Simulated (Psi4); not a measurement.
# HF/3-21G run of HBr (SMILES Br)

Aim: the vertical singlet–triplet gap of HBr at HF/3-21G, from 2 runs. 

The results are computed with Psi4 1.11.

**The experiment to reproduce.**

NIST CCCBDB quotes, for the gas: dipole moment 0.83 D.

How close the calculation comes is told below.

## (1) Starting point

The species is HBr (2 atoms), meant as a singlet with charge 0. As SMILES, `Br`. The shape is that of a PBE0-D4/def2-TZVP optimisation.

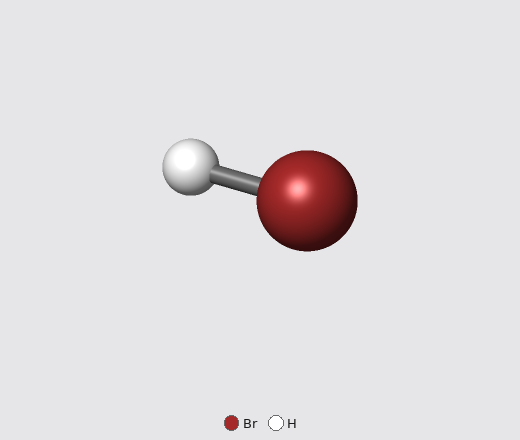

The structure, seen from a chosen angle (bromine red, hydrogen white).

## (2) The energy at HF/3-21G

Contents of brh.py:

```python
import psi4

psi4.set_memory('2200 MB')
psi4.set_num_threads(1)
psi4.core.set_output_file('psi4.out', False)

mol = psi4.geometry("""
Br    -0.603220     0.217960    -0.305050
H      0.603220    -0.217960     0.305050
symmetry c1
no_reorient
no_com
""")

psi4.set_options(dict(basis='3-21G', puream=True, e_convergence=1e-09, d_convergence=1e-08, scf_type='pk'))

E, wfn = psi4.energy('scf', return_wfn=True)
psi4.oeprop(wfn, 'LOWDIN_CHARGES', 'MAYER_INDICES', 'QUADRUPOLE')
print('E =', round(E, 9))
```

The run is started by

```
$ python brh.py
```

psi4.out:

```text
[...]
  Running in c1 symmetry.
[...]
  Nuclear repulsion =   13.038750007487819
[...]
  Multiplicity = 1
[...]
  Nalpha       = 18
  Nbeta        = 18
[...]
    Number of basis functions: 24
[...]
   @RHF iter   1: -2560.53118823666273   -1.54738e+00   1.60378e-02 ADIIS/DIIS
[...]
   @RHF iter   8: -2560.61544038432703    9.09495e-13   1.43380e-09 DIIS
[...]
    Orbital Energies [Eh]
    ---------------------
    Doubly Occupied:
       1A   -486.780406     2A    -64.789326     3A    -57.977507
       4A    -57.975726     5A    -57.975726     6A     -9.784772
       7A     -7.367072     8A     -7.355757     9A     -7.355757
      10A     -3.096142    11A     -3.091253    12A     -3.091253
      13A     -3.079231    14A     -3.079231    15A     -1.024437
      16A     -0.565030    17A     -0.422153    18A     -0.422153
[...]
  @RHF Final Energy: -2560.61544038432703
   => Energetics <=
    Nuclear Repulsion Energy =             13.0387500074878186
    One-Electron Energy =               -3596.8425192827135106
    Two-Electron Energy =                1023.1883288908983332
    Total Energy =                      -2560.6154403843270302
[...]
 Multipole Moments:
 ------------------------------------------------------------------------------------
     Multipole            Electronic (a.u.)      Nuclear  (a.u.)        Total (a.u.)
 ------------------------------------------------------------------------------------
 L = 1.  Multiply by 2.5417464519 to convert [e a0] to [Debye]
 Dipole X            :         39.1982978          -38.7573002            0.4409977
 Dipole Y            :        -14.1634246           14.0040800           -0.1593446
 Dipole Z            :         19.8226862          -19.5996725            0.2230137
 Magnitude           :                                                    0.5192348
 L = 2.  Multiply by 1.3450342976 to convert [e a0^2] to [Debye ang]
 Quadrupole XX       :        -60.4955371           46.7790825          -13.7164545
 Quadrupole XY       :         16.5717842          -16.9025709           -0.3307867
[...]
```

Standard output:

```text
E = -2560.615440384
```

Run time: 2.2 s. Hardware: 1 thread of Intel Xeon at 2.70GHz, shared host; peak memory 0.19 GiB.

## (3) The triplet, same level

Contents of job.dat:

```
memory 2200 mb

molecule m {
  0 3
  Br    -1.13992059     0.41188471    -0.57646095
  H      1.13992059    -0.41188471     0.57646095
  units au
  symmetry c1
}

set {
  reference     uhf
  puream        true
  e_convergence 1e-09
  d_convergence 1e-08
  scf_type      pk
  maxiter       100
}

result, w = energy("scf/3-21G", return_wfn=True)
oeprop(w, "MAYER_INDICES", "QUADRUPOLE", "LOWDIN_CHARGES")
```

The run is started by

```
$ psi4 -i job.dat -o job.out -n 1
```

job.out:

```text
[...]
  Running in c1 symmetry.
[...]
  Nuclear repulsion =   13.038750043586015
[...]
  Multiplicity = 3
[...]
  Nalpha       = 19
  Nbeta        = 17
[...]
    Number of basis functions: 24
[...]
   @UHF iter   1: -2560.36947407892421   -1.38567e+00   1.03169e-02 ADIIS/DIIS
[...]
   @UHF iter  10: -2560.38983913324728    1.36424e-12   1.61120e-09 DIIS
[...]
   @S^2 Observed:                2.001177062E+00
[...]
    Orbital Energies [Eh]
    ---------------------
    Alpha Occupied:
       1A   -486.837371     2A    -64.846160     3A    -58.038325
       4A    -58.033055     5A    -58.030743     6A     -9.847095
       7A     -7.435499     8A     -7.419417     9A     -7.412058
      10A     -3.157402    11A     -3.153968    12A     -3.148931
      13A     -3.137813    14A     -3.137155    15A     -1.113376
      16A     -0.645022    17A     -0.541770    18A     -0.485090
      19A     -0.185225
    Alpha Virtual:
      20A      0.745849    21A      0.756009    22A      0.787432
      23A      0.805417    24A      1.129862
[...]
  @UHF Final Energy: -2560.38983913324728
   => Energetics <=
    Nuclear Repulsion Energy =             13.0387500435860151
    One-Electron Energy =               -3594.8057282995346213
    Two-Electron Energy =                1021.3771391227012373
    Total Energy =                      -2560.3898391332477331
  UHF NO Occupations:
  HONO-2 :   17  A 1.9995306
  HONO-1 :   18  A 1.0000000
[...]
 Multipole Moments:
 ------------------------------------------------------------------------------------
     Multipole            Electronic (a.u.)      Nuclear  (a.u.)        Total (a.u.)
 ------------------------------------------------------------------------------------
 L = 1.  Multiply by 2.5417464519 to convert [e a0] to [Debye]
 Dipole X            :         -0.0000000            0.0000000           -0.0000000
 Dipole Y            :         -0.0000000            0.0000000           -0.0000000
 Dipole Z            :         -2.0013337            1.4657917           -0.5355420
 Magnitude           :                                                    0.5355420
 L = 2.  Multiply by 1.3450342976 to convert [e a0^2] to [Debye ang]
 Quadrupole XX       :        -13.4126482            0.0000000          -13.4126482
 Quadrupole XY       :         -1.0242704            0.0000000           -1.0242704
[...]
```

It took 2.1 s on 1 thread of Intel Xeon at 2.70GHz, shared host; peak memory 0.19 GiB.

## (4) Outcome

At HF/3-21G:

| quantity | value |
| --- | --- |
| singlet: total energy | -2560.61544 Eh |
| singlet: dipole moment | 1.32 D |
| singlet: HOMO energy | -11.49 eV |
| singlet: LUMO energy | 4.21 eV |
| singlet: HOMO–LUMO gap | 15.70 eV |
| triplet: total energy | -2560.38984 Eh |
| triplet: dipole moment | 1.36 D |
| triplet: HOMO energy (highest over α and β) | -5.04 eV |
| triplet: LUMO energy (lowest over α and β) | -1.71 eV |
| triplet: ⟨S²⟩ | 2.001 |
| vertical energy of the triplet above the singlet | 6.139 eV |

At this shape the triplet lies 6.14 eV (142 kcal/mol) above the singlet. At HF/3-21G: The measured dipole moment is 0.83 D (NIST CCCBDB); the computed value is 0.49 D (59 %) too high.
